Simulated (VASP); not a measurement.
# Electron bands of PbSe by LDA, PBE and r²SCAN

Clausthalite (PbSe), cubic, space group Fm3̄m (No. 225), a = 6.121 Å. The same cell and path were run with LDA, PBE and r²SCAN in VASP. Each set has its zero at its own valence-band top.

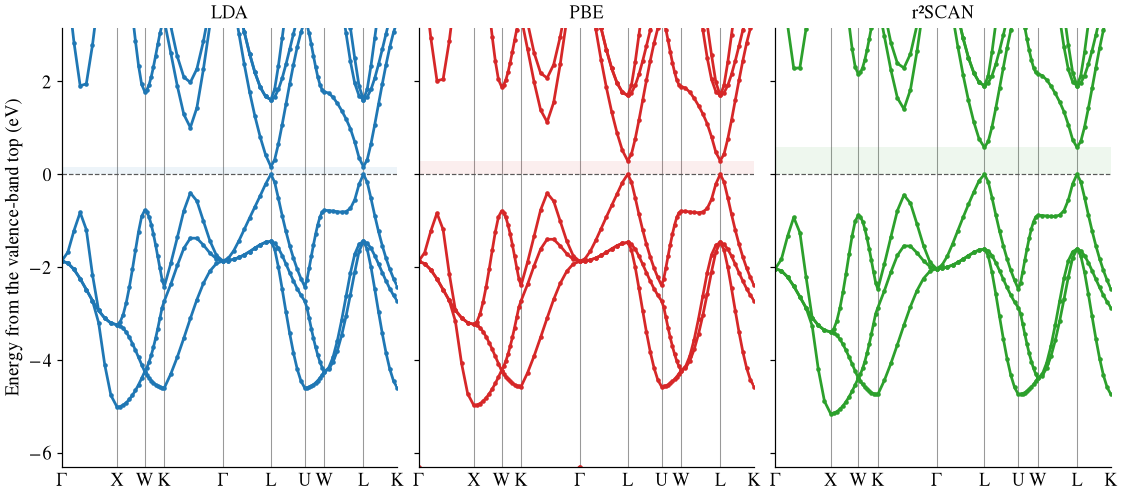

| functional | gap on the path (eV) | smallest vertical gap (eV) | valence top | conduction bottom |
| --- | --- | --- | --- | --- |
| LDA | 0.16 | 0.16 | L | L |
| PBE | 0.29 | 0.29 | L | L |
| r²SCAN | 0.58 | 0.58 | L | L |

r²SCAN gives the widest gap on this path, 0.58 eV, and LDA the narrowest, 0.16 eV: 0.42 eV apart. Both band edges stay at the same points. The run leaves out spin–orbit coupling, which for Pb splits and shifts bands noticeably.

Unless a measurement is named, the values are calculated.

Run times and hardware (VASP, SCF and bands, PbSe, 2 atoms, k-mesh 6×6×6, cutoff 350 eV), all on 4 MPI ranks of AMD EPYC 7R43 (Zen 3), shared host:

| level | wall time |
| --- | --- |
| LDA | 22 s |
| PBE | 22 s |
| r2SCAN | 1.8 min |
